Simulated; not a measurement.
# Cs on the Sr site in SrO: how the atoms around it move

Cs on the Sr site in SrO, a crystal with space group Fm3̄m: neutral, in a supercell of 54 atoms whose total spin moment was set to 1 μB. The atoms were relaxed with r²SCAN.

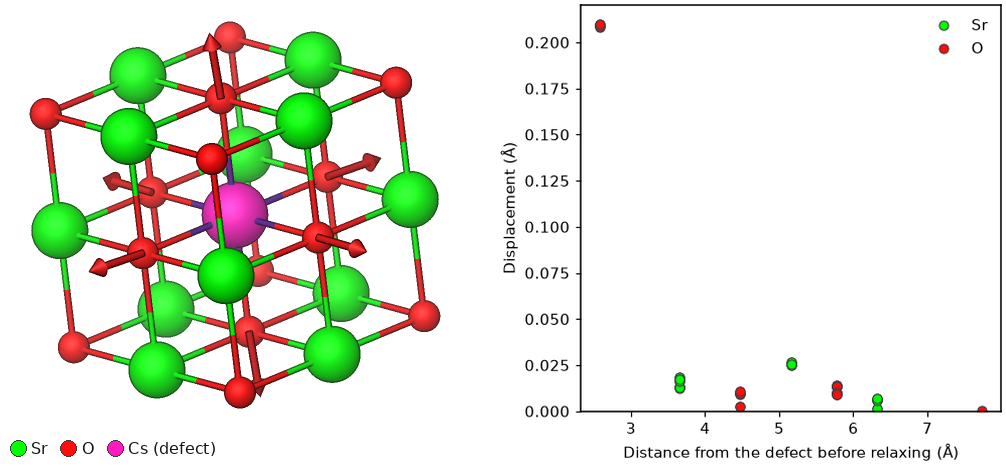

Left: the surroundings of the defect before relaxing, with arrows 7 times as long as the displacements. Right: how far each other atom moves.

The nearest neighbours of the Cs atom are six O. Their distance from it grows from 2.58 to 2.79 Å on average. The largest displacement of another atom is 0.21 Å; beyond 5.5 Å, half the shortest distance between a defect and its periodic image, no atom moves by more than 0.02 Å.

The run (relaxation of atoms, r2SCAN, spin-polarised, CsSr26O27, 54 atoms, k-mesh 1×1×1, cutoff 500 eV) took 6.7 min on 4 threads of Arm Neoverse V2, shared host.
